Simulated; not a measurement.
**CH₉GeN₃O: a spread of methods and bases**

How do the results and run time of CH₉GeN₃O respond when the settings are drawn wide?

Program: an electronic-structure code, Gaussian basis. Level of theory: the settings change from run to run. These are calculated values, not measurements.

**1. The geometry**

An earlier PBE0-D4 in a triple-zeta def2 set relaxation fixed the geometry.

SMILES `C[O][Ge]([NH2])([NH2])[NH2]`, 15 atoms, charge 0, spin multiplicity 1.

Atoms are counted from 1 here; the program's logs count them from 0.

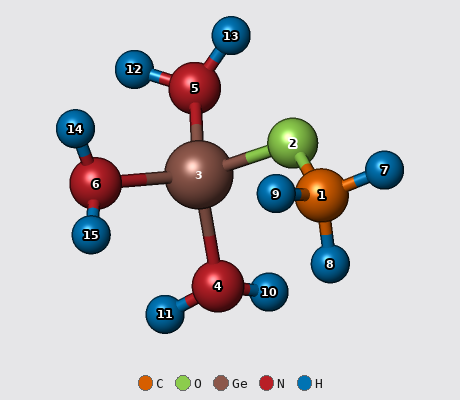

The geometry (carbon orange, oxygen green, germanium brown, nitrogen red, hydrogen blue); atoms are numbered from 1 in the order of the file.

**2. PBE0-DH/aug-cc-pVDZ**

This run has unrestricted orbitals, the search for lower states set to full.

Input file in.yaml:

```yaml
crystal:
  periodic: [false, false, false]
  atoms:
    - {symbol: C, position_ang: [-0.302329, -1.683780, 1.389224]}
    - {symbol: O, position_ang: [0.570654, -0.620212, 1.096891]}
    - {symbol: Ge, position_ang: [0.236932, 0.433437, -0.295726]}
    - {symbol: N, position_ang: [0.064102, -0.655256, -1.749764]}
    - {symbol: N, position_ang: [1.672536, 1.548325, -0.224734]}
    - {symbol: N, position_ang: [-1.328401, 1.371253, -0.289830]}
    - {symbol: H, position_ang: [0.148844, -2.286455, 2.181514]}
    - {symbol: H, position_ang: [-0.476474, -2.327806, 0.519360]}
    - {symbol: H, position_ang: [-1.276091, -1.325592, 1.749133]}
    - {symbol: H, position_ang: [0.904333, -1.165183, -1.984334]}
    - {symbol: H, position_ang: [-0.268563, -0.177979, -2.575981]}
    - {symbol: H, position_ang: [1.502480, 2.501265, -0.508451]}
    - {symbol: H, position_ang: [2.155381, 1.526577, 0.661692]}
    - {symbol: H, position_ang: [-1.463821, 1.991876, 0.494441]}
    - {symbol: H, position_ang: [-2.161384, 0.818727, -0.434035]}
basis:
  gaussian: {orbitals: aug-cc-pVDZ}
magnetization: {spin_polarized: true, initial_magnetization: 0}
hamiltonian: {xc: {name: PBE0-DH}}
scf: {lower_state_search: full}
output: {forces: true}
```

Launch:

```
$ dft run in.yaml --threads 4 --pin off --events-out ev --progress --plain --max-ram 11315MiB
```

Output, cut to the lines that bear on the results:

```text
Functional definition: PBE0-DH
  name "PBE0-DH"
  cite "Brémond & Adamo, J. Chem. Phys. 135, 024106 (2011) doi:10.1063/1.3604569"
  cite "Perdew, Burke & Ernzerhof, Phys. Rev. Lett. 77, 3865 (1996) doi:10.1103/PhysRevLett.77.3865"
[...]
2306 factors; integrals over basis functions are off by at most 9.4e-4 eV
[...]
mean field -64197.42029361 eV, -2359.2116812156 hartree, gradient 4.4e-6 eV, S^2 0.000000; 0 other end points of the search recorded, 0 dependent functions left out
14 core orbitals not correlated: weight in the atoms' cores, before any rotation towards them, 1.000 or more for the frozen orbitals, at most 0.000 for the correlated occupied ones
reference -64197.42033345 eV, -2359.2116826799 hartree; 24, 24 occupied and 194, 194 virtual orbitals, 2306 factors
second order -34.75288673 eV of doubles, -0.00000000 eV of singles
[...]
Total energy: -64201.76444429 eV, -2359.3713258088 hartree
Atom 0 at    -0.302329    -1.683780     1.389224 Å, force    -0.031338     0.004585    -0.026888 eV/Å
Atom 1 at     0.570654    -0.620212     1.096891 Å, force     0.124447    -0.045827     0.138999 eV/Å
Atom 2 at     0.236932     0.433437    -0.295726 Å, force    -0.064820     0.079190    -0.101427 eV/Å
Atom 3 at     0.064102    -0.655256    -1.749764 Å, force    -0.058491    -0.028691     0.062215 eV/Å
Atom 4 at     1.672536     1.548325    -0.224734 Å, force     0.022047    -0.076818    -0.039710 eV/Å
Atom 5 at    -1.328401     1.371253    -0.289830 Å, force     0.037561     0.015583    -0.070718 eV/Å
Atom 6 at     0.148844    -2.286455     2.181514 Å, force     0.041792    -0.036434     0.054412 eV/Å
Atom 7 at    -0.476474    -2.327806     0.519360 Å, force     0.004725    -0.039586    -0.073944 eV/Å
Atom 8 at    -1.276091    -1.325592     1.749133 Å, force    -0.059083     0.044052     0.028424 eV/Å
Atom 9 at     0.904333    -1.165183    -1.984334 Å, force     0.024958    -0.008063    -0.032711 eV/Å
Atom 10 at    -0.268563    -0.177979    -2.575981 Å, force     0.013078     0.014065    -0.047721 eV/Å
Atom 11 at     1.502480     2.501265    -0.508451 Å, force    -0.001115     0.054398     0.010789 eV/Å
Atom 12 at     2.155381     1.526577     0.661692 Å, force     0.014050     0.028196     0.048400 eV/Å
Atom 13 at    -1.463821     1.991876     0.494441 Å, force    -0.024617     0.010253     0.034703 eV/Å
Atom 14 at    -2.161384     0.818727    -0.434035 Å, force    -0.043198    -0.014903     0.015178 eV/Å
Dipole moment:    -0.210878     0.149211     0.000347 e Å
```

Run time: 46 s. Hardware: 4 threads of Arm Neoverse V2, shared host; peak memory 1.5 GiB.

Largest force 0.192 eV/Å, dipole 1.24 D, ⟨S²⟩ 0.000.

**3. B3LYP/6-31G**

Options: finite nuclei.

Changes to in.yaml since step 2:

```diff
@@ -19,6 +19,4 @@
 basis:
-  gaussian: {orbitals: aug-cc-pVDZ}
-magnetization: {spin_polarized: true, initial_magnetization: 0}
-hamiltonian: {xc: {name: PBE0-DH}}
-scf: {lower_state_search: full}
+  gaussian: {orbitals: 6-31G, nuclear_model: gaussian}
+hamiltonian: {xc: {name: B3LYP}}
 output: {forces: true}
```

The command is unchanged.

Output, cut to the lines that bear on the results:

```text
Functional definition: B3LYP
  name "B3LYP"
  cite "Stephens, Devlin, Chabalowski & Frisch, J. Phys. Chem. 98, 11623 (1994) doi:10.1021/j100096a001"
  cite "Becke, Phys. Rev. A 38, 3098 (1988) doi:10.1103/PhysRevA.38.3098"
  cite "Lee, Yang & Parr, Phys. Rev. B 37, 785 (1988) doi:10.1103/PhysRevB.37.785"
  cite "Vosko, Wilk & Nusair, Can. J. Phys. 58, 1200 (1980) doi:10.1139/p80-159"
[...]
1142 factors; integrals over basis functions are off by at most 2.5e-4 eV
[...]
mean field -64209.89433322 eV, -2359.6700937163 hartree, gradient 3.0e-5 eV, S^2 0.000000; 0 other end points of the search recorded, 0 dependent functions left out
[...]
reference -64209.89459151 eV, -2359.6701032084 hartree; 38, 38 occupied and 54, 54 virtual orbitals, 1142 factors
Total energy: -64209.89459151 eV, -2359.6701032084 hartree
[...]
Atom 5 at    -1.328401     1.371253    -0.289830 Å, force    -0.123470    -0.276025     0.526259 eV/Å
Atom 6 at     0.148844    -2.286455     2.181514 Å, force    -0.011218    -0.035578     0.037981 eV/Å
Atom 7 at    -0.476474    -2.327806     0.519360 Å, force    -0.025863    -0.055525    -0.048014 eV/Å
Atom 8 at    -1.276091    -1.325592     1.749133 Å, force    -0.107720    -0.001761     0.046829 eV/Å
Atom 9 at     0.904333    -1.165183    -1.984334 Å, force     0.099274    -0.475579     0.035659 eV/Å
Atom 10 at    -0.268563    -0.177979    -2.575981 Å, force    -0.436168    -0.034532    -0.239352 eV/Å
Atom 11 at     1.502480     2.501265    -0.508451 Å, force     0.131816     0.238636    -0.405581 eV/Å
Atom 12 at     2.155381     1.526577     0.661692 Å, force     0.467582    -0.213549     0.100062 eV/Å
Atom 13 at    -1.463821     1.991876     0.494441 Å, force    -0.014691     0.480054     0.026287 eV/Å
Atom 14 at    -2.161384     0.818727    -0.434035 Å, force    -0.291193    -0.017409    -0.392277 eV/Å
Dipole moment:    -0.293191     0.190645     0.033734 e Å
```

Run time: 2 s. Hardware: 4 threads of Arm Neoverse V2, shared host.

Largest force 1.394 eV/Å, dipole 1.69 D.

**4. BHLYP/aug-cc-pVTZ**

Options: multiplicity 3, a grid of angular degree 47, D3(BJ) dispersion.

Changes to in.yaml since step 3:

```diff
@@ -19,4 +19,5 @@
 basis:
-  gaussian: {orbitals: 6-31G, nuclear_model: gaussian}
-hamiltonian: {xc: {name: B3LYP}}
+  gaussian: {orbitals: aug-cc-pVTZ, final_grid: {core_spheres: 20, valence_spheres: 16, degree: 47}}
+magnetization: {spin_polarized: true, initial_magnetization: 2}
+hamiltonian: {xc: {name: BHLYP}, dispersion: d3bj}
 output: {forces: true}
```

Same command.

Output, cut to the lines that bear on the results:

```text
Functional definition: BHLYP
  name "BHLYP"
  cite "Becke, J. Chem. Phys. 98, 1372 (1993) doi:10.1063/1.464304"
  cite "Becke, Phys. Rev. A 38, 3098 (1988) doi:10.1103/PhysRevA.38.3098"
  cite "Lee, Yang & Parr, Phys. Rev. B 37, 785 (1988) doi:10.1103/PhysRevB.37.785"
[...]
2249 factors; their error is unknown
[...]
mean field -64214.53253648 eV, -2359.8405445420 hartree, gradient 1.6e-5 eV, S^2 2.007209; 0 other end points of the search recorded, 0 dependent functions left out
[...]
reference -64214.53276051 eV, -2359.8405527752 hartree; 39, 37 occupied and 457, 459 virtual orbitals, 2249 factors
Total energy: -64214.97198167 eV, -2359.8566938552 hartree
Atom 0 at    -0.302329    -1.683780     1.389224 Å, force    -0.414790    -0.668449     0.256961 eV/Å
Atom 1 at     0.570654    -0.620212     1.096891 Å, force    -0.721967     0.594890    -0.545798 eV/Å
[...]
Atom 5 at    -1.328401     1.371253    -0.289830 Å, force    -0.959272    -0.181625     0.803396 eV/Å
Atom 6 at     0.148844    -2.286455     2.181514 Å, force    -0.079533     0.266889    -0.279325 eV/Å
Atom 7 at    -0.476474    -2.327806     0.519360 Å, force     0.107317     0.281650     0.291079 eV/Å
Atom 8 at    -1.276091    -1.325592     1.749133 Å, force     0.413050    -0.107311    -0.111651 eV/Å
Atom 9 at     0.904333    -1.165183    -1.984334 Å, force    -0.204005     0.108667     0.094078 eV/Å
Atom 10 at    -0.268563    -0.177979    -2.575981 Å, force     0.028797    -0.236370     0.202534 eV/Å
Atom 11 at     1.502480     2.501265    -0.508451 Å, force     0.144375    -0.292399     0.110329 eV/Å
Atom 12 at     2.155381     1.526577     0.661692 Å, force    -0.152651     0.042404    -0.233995 eV/Å
Atom 13 at    -1.463821     1.991876     0.494441 Å, force    -0.378934     1.439031     0.584432 eV/Å
Atom 14 at    -2.161384     0.818727    -0.434035 Å, force    -1.428945    -0.209446    -0.730403 eV/Å
Dipole moment:     0.407897    -0.245401    -0.210641 e Å
```

Run time: 64 s. Hardware: 4 threads of Arm Neoverse V2, shared host; peak memory 3.8 GiB.

Largest force 4.272 eV/Å, dipole 2.50 D, ⟨S²⟩ 2.007.

**5. SPW92/ANO-RCC-VTZP**

Set apart from the defaults: charge +1, multiplicity 2.

Changes to in.yaml since step 4:

```diff
@@ -19,5 +19,5 @@
 basis:
-  gaussian: {orbitals: aug-cc-pVTZ, final_grid: {core_spheres: 20, valence_spheres: 16, degree: 47}}
-magnetization: {spin_polarized: true, initial_magnetization: 2}
-hamiltonian: {xc: {name: BHLYP}, dispersion: d3bj}
-output: {forces: true}
+  gaussian: {orbitals: ANO-RCC-VTZP}
+total_charge: 1
+magnetization: {spin_polarized: true, initial_magnetization: 1}
+hamiltonian: {xc: {name: SPW92}}
```

Same command.

Output:

```text
Functional definition: SPW92
  name "SPW92"
  cite "Dirac, Proc. Camb. Phil. Soc. 26, 376 (1930) doi:10.1017/S0305004100016108"
  cite "Slater, Phys. Rev. 81, 385 (1951) doi:10.1103/PhysRev.81.385"
  cite "Perdew & Wang, Phys. Rev. B 45, 13244 (1992) doi:10.1103/PhysRevB.45.13244"
  exchange = slater_x
  correlation = pw_c
2108 factors; their error is unknown
mean field evaluation 1: about -64624.0515 eV, gradient 1.0e2 eV
mean field evaluation 2: about -64481.8826 eV, gradient 1.9e2 eV
mean field evaluation 4: about -64653.9779 eV, gradient 4.3e1 eV
mean field evaluation 8: about -64658.1385 eV, gradient 2.5e1 eV
mean field evaluation 16: about -64662.0642 eV, gradient 4.5e0 eV
mean field evaluation 32: about -64661.9907 eV, gradient 4.9e0 eV
mean field evaluation 64: about -64661.4561 eV, gradient 3.7e0 eV
mean field -64662.13870527 eV, -2376.2897678467 hartree, gradient 1.4e-5 eV, S^2 0.751918; 6 other end points of the search recorded, 0 dependent functions left out
reference -64662.13878046 eV, -2376.2897706102 hartree; 38, 37 occupied and 281, 282 virtual orbitals, 2108 factors
Total energy: -64662.13878046 eV, -2376.2897706102 hartree
Relativity: scalar
```

It took 35 s on 4 threads of Arm Neoverse V2, shared host; peak memory 2.2 GiB.

⟨S²⟩ 0.752.

**6. B97M-V/def2-mTZVP**

Changes to in.yaml since step 5:

```diff
@@ -19,5 +19,4 @@
 basis:
-  gaussian: {orbitals: ANO-RCC-VTZP}
-total_charge: 1
-magnetization: {spin_polarized: true, initial_magnetization: 1}
-hamiltonian: {xc: {name: SPW92}}
+  gaussian: {orbitals: def2-mTZVP}
+hamiltonian: {xc: {name: B97M-V}}
+output: {forces: true}
```

Same command.

Output, cut to the lines that bear on the results:

```text
Functional definition: B97M-V
  name "B97M-V"
  cite "Mardirossian & Head-Gordon, J. Chem. Phys. 142, 074111 (2015) doi:10.1063/1.4907719"
  cite "Becke, J. Chem. Phys. 107, 8554 (1997) doi:10.1063/1.475007"
  cite "Vydrov & Van Voorhis, J. Chem. Phys. 133, 244103 (2010) doi:10.1063/1.3521275"
  # Of w^i u^j: cxij and so on, Table III.
[...]
  gx(w, u) = cx00 + cx01*u + cx02*u^2 + (cx10 + cx11*u)*w
  gss(w, u) = css00 + css02*u^2 + css10*w + (css32*w^3 + css42*w^4)*u^2
  gos(w, u) = cos00 + cos01*u + cos03*u^3 + cos10*w + cos32*w^3*u^2
[...]
      + integral(e_c_pw_mod_opposite_spin*gos(b97_w_opposite, b97_u_opposite)) + vv10(b, c)
1489 factors; their error is unknown
[...]
mean field -64211.06170043 eV, -2359.7129936700 hartree, gradient 2.4e-5 eV, S^2 0.000000; 0 other end points of the search recorded, 0 dependent functions left out
[...]
Atom 5 at    -1.328401     1.371253    -0.289830 Å, force    -0.012337     0.091009    -0.176424 eV/Å
Atom 6 at     0.148844    -2.286455     2.181514 Å, force    -0.082996     0.068367    -0.105431 eV/Å
Atom 7 at    -0.476474    -2.327806     0.519360 Å, force    -0.007276     0.046978     0.120076 eV/Å
Atom 8 at    -1.276091    -1.325592     1.749133 Å, force     0.072727    -0.071001    -0.028700 eV/Å
Atom 9 at     0.904333    -1.165183    -1.984334 Å, force    -0.016137     0.081856    -0.062875 eV/Å
Atom 10 at    -0.268563    -0.177979    -2.575981 Å, force     0.101128    -0.024264    -0.020026 eV/Å
Atom 11 at     1.502480     2.501265    -0.508451 Å, force     0.007385    -0.000064     0.112068 eV/Å
Atom 12 at     2.155381     1.526577     0.661692 Å, force    -0.054569     0.099232    -0.004176 eV/Å
Atom 13 at    -1.463821     1.991876     0.494441 Å, force    -0.062929    -0.080738     0.008906 eV/Å
Atom 14 at    -2.161384     0.818727    -0.434035 Å, force    -0.015703     0.039779     0.093918 eV/Å
Dipole moment:    -0.191281     0.183405     0.007011 e Å
```

Wall time 8 s (4 threads of Arm Neoverse V2, shared host); peak memory 0.34 GiB.

Largest force 0.260 eV/Å, dipole 1.27 D.

(Part 1 of 2 ends here.)
